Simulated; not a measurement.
# Energy of GdGa₃Cu along an even scaling of the cell

System: GdGa₃Cu (I4mm, 5 atoms in the cell).
Method: Kohn-Sham DFT of a periodic cell, PBE, built-in PAW, spin-polarised.

The 5 runs differ only in the geometry, by an even scaling of the cell at fixed fractional positions. The structure derives from an entry of the Crystallography Open Database.

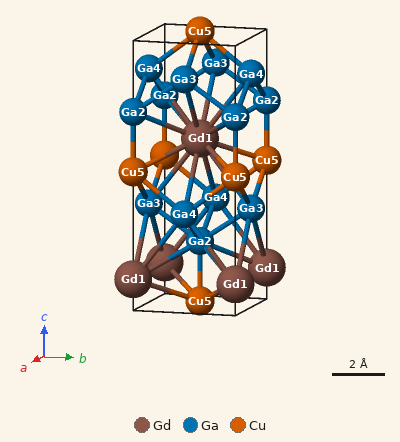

Figure 1. The structure of run 3 (ball-and-stick view of the cell 2 times as large as that of the calculation, set on its symmetry axes, seen slightly off an axis; atoms are numbered from 1 in the order of the input).

### Input of run 3
```yaml
crystal:
  lattice:
    - [-2.0595, 2.0595, 5.26635]
    - [2.0595, -2.0595, 5.26635]
    - [2.0595, 2.0595, -5.26635]
  atoms:
    - { symbol: Gd, position: [0.116088, 0.116088, 0.0], spin: 7.0 }
    - { symbol: Ga, position: [0.7359, 0.7359, 0.0] }
    - { symbol: Ga, position: [0.36627, 0.86627, 0.5] }
    - { symbol: Ga, position: [0.86627, 0.36627, 0.5] }
    - { symbol: Cu, position: [0.5141, 0.5141, 0.0], spin: 0.6 }
hamiltonian:
  xc: pbe
  pseudopotentials: { kind: paw }
magnetization:
  spin_polarized: true
kpoints:
  mp_grid: { grid: [9, 9, 9] }
scf:
  occupations: { method: fermi_dirac, width: 0.05 }
output:
  forces: true
  stress: true
  eigenvalues: true
```

Command:
```bash
dft run input.yaml --threads 2 --pin off --max-ram 5120MiB --backend cpu --events-out ev --progress --plain --runs-dir out
```

Run 2 differs from it as follows:
```diff
-    - [-2.0595, 2.0595, 5.26635]
-    - [2.0595, -2.0595, 5.26635]
-    - [2.0595, 2.0595, -5.26635]
+    - [-2.0456774359, 2.0456774359, 5.2310043041]
+    - [2.0456774359, -2.0456774359, 5.2310043041]
+    - [2.0456774359, 2.0456774359, -5.2310043041]
```

### Results, with one run withheld

| run | volume per atom (Å³) | free energy per atom, from the lowest run given (meV) | pressure (GPa) |
| --- | --- | --- | --- |
| 1 | 16.798 | 48.51 | 9.70 |
| 2 | 17.513 | ? | ? |
| 3 | 17.870 | 6.67 | 3.18 |
| 4 | 18.227 | 1.52 | 1.47 |
| 5 | 18.585 | 0.00 | −0.07 |

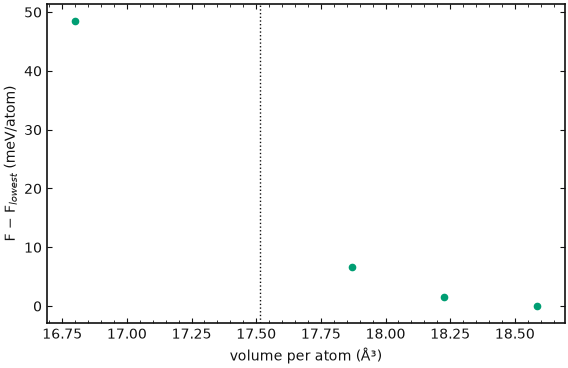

Figure 2. Free energy per atom of the runs given; the dotted line marks run 2.

What should run 2 give?

A quadratic polynomial in V^(−2/3) (the Birch–Murnaghan form), fitted to the 4 runs given, misses them by at most 0.02 meV per atom. With x = V^(−2/3) − 0.14642 Å⁻², it reads F = 7.1263 + 3795.5 x + 5.0539e+05 x² (meV per atom). At run 2 it gives 15.95 meV per atom, and the run itself gives 15.88. The slope of the fit gives a pressure −dF/dV of 5.14 GPa there, and the run prints 5.11 GPa. The fit has its minimum at 18.558 Å³ per atom, where V d²F/dV² gives 78.9 GPa. Cell shape and fractional positions are held, so this is the stiffness under even scaling; the relaxed bulk modulus wasn't computed.

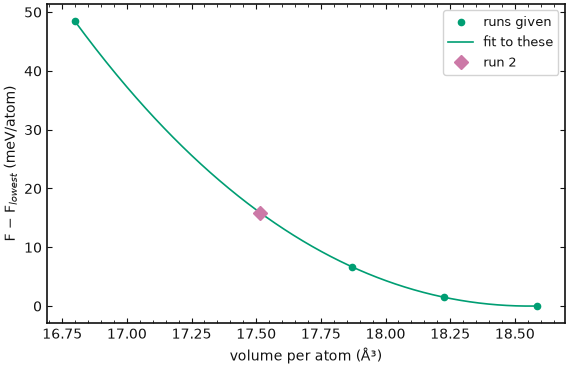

Figure 3. The fit and the withheld run.

### Output, shortened to warnings, some set-up lines, iterations and results (run 2)
```
Basis set: ecut = 420 eV, 1693 PW (Γ), FFT grids on a1+a3, a2+a3, a3, exchange–correlation on 60×60×80 points (8 copies of the dense FFT grid, shifted against one another)
Symmetry: 8 space group operations
k-points: 75 of 729 (time reversal used)
Initial density: superposition of atomic densities (chi_scale 0.1, normalization cell, long waves kept (reshape's long-wave potential 0.00 eV rms))
[...]
SCF iter   1: F=—  HF=-27315.606180 eV  |F-HF|=—  |Δ(HF+E_count)|=         —  Δρ=2.18e-1 (↑2.00e-1 ↓2.18e-1)  dr2=1.31e2  dr2_m=1.08e-1  M=7.187 μB ∫|m|=7.280 μB  β_m=0.30  …
SCF iter   2: F=—  HF=-27315.440419 eV  |F-HF|=—  |Δ(HF+E_count)|=   1.66e-1  Δρ=9.99e-2 (↑9.35e-2 ↓9.99e-2)  dr2=1.78e1  dr2_m=7.00e-2  M=6.966 μB ∫|m|=7.079 μB  β_m=0.25  …
SCF iter   3: F=—  HF=-27309.196785 eV  |F-HF|=—  |Δ(HF+E_count)|=    6.24e0  Δρ=4.12e-2 (↑3.64e-2 ↓4.12e-2)  dr2=3.33e0  dr2_m=5.43e-2  M=6.971 μB ∫|m|=7.078 μB  β_m=0.43  …
SCF iter   4: F=—  HF=-27308.551407 eV  |F-HF|=—  |Δ(HF+E_count)|=   6.45e-1  Δρ=1.66e-2 (↑1.53e-2 ↓1.66e-2)  dr2=8.58e-1  dr2_m=2.57e-2  M=6.973 μB ∫|m|=7.078 μB  β_m=0.71  …
SCF iter   5: F=—  HF=-27308.653458 eV  |F-HF|=—  |Δ(HF+E_count)|=   1.02e-1  Δρ=1.51e-2 (↑1.45e-2 ↓1.51e-2)  dr2=5.25e-1  dr2_m=9.30e-3  M=6.969 μB ∫|m|=7.121 μB  β_m=0.64  …
[... 7 lines ...]
SCF iter  13: F=—  HF=-27308.578771 eV  |F-HF|=—  |Δ(HF+E_count)|=   3.55e-6  Δρ=2.42e-5 (↑2.42e-5 ↓2.00e-5)  dr2=1.62e-6  dr2_m=2.21e-8  M=7.026 μB ∫|m|=7.197 μB  β_m=0.74  …
SCF iter  14: F=—  HF=-27308.578770 eV  |F-HF|=—  |Δ(HF+E_count)|=   1.23e-6  Δρ=1.06e-5 (↑1.06e-5 ↓9.24e-6)  dr2=4.48e-7  dr2_m=3.10e-9  M=7.027 μB ∫|m|=7.197 μB  β_m=0.74  …
SCF iter  15: F=—  HF=-27308.578770 eV  |F-HF|=—  |Δ(HF+E_count)|=   5.48e-9  Δρ=1.54e-5 (↑1.54e-5 ↓1.50e-5)  dr2=6.53e-7  dr2_m=5.05e-10  M=7.027 μB ∫|m|=7.197 μB  β_m=0.58  …
SCF iter  16: F=-27308.578770 eV  HF=-27308.578770 eV  |F-HF|=3.87e-8  |Δ(HF+E_count)|=   1.33e-7  Δρ=4.46e-6 (↑3.12e-6 ↓4.46e-6)  dr2=5.30e-8  dr2_m=1.77e-9  M=7.026 μB …
SCF 1 converged in 16 iterations: F = -27308.578770 eV  dr2 = 5.30e-8
SCF converged after 16 iterations
Magnetization: 7.0265 μB (41.5132 up, 34.4868 down)
Absolute magnetization: 7.1924 μB (∫|ρ↑−ρ↓|, with the PAW one-centre terms)
Spin contamination: 0.0672 ħ² per cell (⟨S²⟩ above its minimum at these occupations)
Per-site moments (μB) at R_I (Å): [(6.962711937246001, 1.271950951981755), (-0.012266260440748512, 0.9571953225857387), (-0.012781944339584309, 1.014205458038873), (-0.012781944339584168, 1.014205458038873), (0.0068620711011854775, 0.9571953225857387)]
Free energy (F): -27308.578770 eV
Harris-Foulkes:  -27308.578770 eV  (|F-HF|=3.87e-8)
Internal energy: -27308.562772 eV  (E = F + TS)
E sigma→0 (E₀):  -27308.570771 eV
Entropy (-TS):   -0.015998 eV (-3.200 meV/atom)
Fermi energy:    13.564710 eV
--- Per-component energies (eV) ---
  E_band       = -401.578618
  E_kinetic    = 1053.783464
  E_local      = -11854.777726  (includes V_loc(G=0)·N_el)
  E_nonlocal   = 1946.520103
  E_hartree    = 5388.237780
  E_xc         = -534.392919
  E_vxc        = -548.205992  (∫ρ·V_xc dr)
  E_paw        = -14071.060742  (= ΣΔE_a)
  E_vpaw       = -1775.366123  (= ΣTr[D̂ρ^β])
  E_aug_tail   = -0.000086  (compensation charges beyond the density's cutoff)
  E_ewald      = -9236.872646
  E_smearing   = -0.015998  (= −TS)
  E_closure    = 0.000000  (closes the sum)
  Σ components = -27308.578770   (vs F -27308.578770, Δ=0.00e0)
--- Forces (eV/Å), atoms counted from 1 ---
  atom   1  Gd     0.00000000     0.00000000    -0.07685295
  atom   2  Ga     0.00000000    -0.00000000    -1.45092896
  atom   3  Ga    -0.00000000     0.00000000     1.24583314
  atom   4  Ga     0.00000000     0.00000000     1.24583314
  atom   5  Cu    -0.00000000    -0.00000000    -0.96396676
  max |Σ_I F_I| component: 8.24e-5 eV/Å
--- Stress (GPa, compression-positive) ---
        4.626857       0.000000      -0.000000
        0.000000       4.626857      -0.000000
       -0.000000      -0.000000       6.073194
  P = ⅓ Tr σ = 5.1090 GPa (51.090 kbar)
```

Time and hardware: 5 timed runs behind this (PBE single point; inputs of 5 atoms) needed 56 to 61 s of wall time each (median 58 s), on 2 threads of Arm Neoverse V2. The hosts were shared, so the times are rough. The program was a development build.
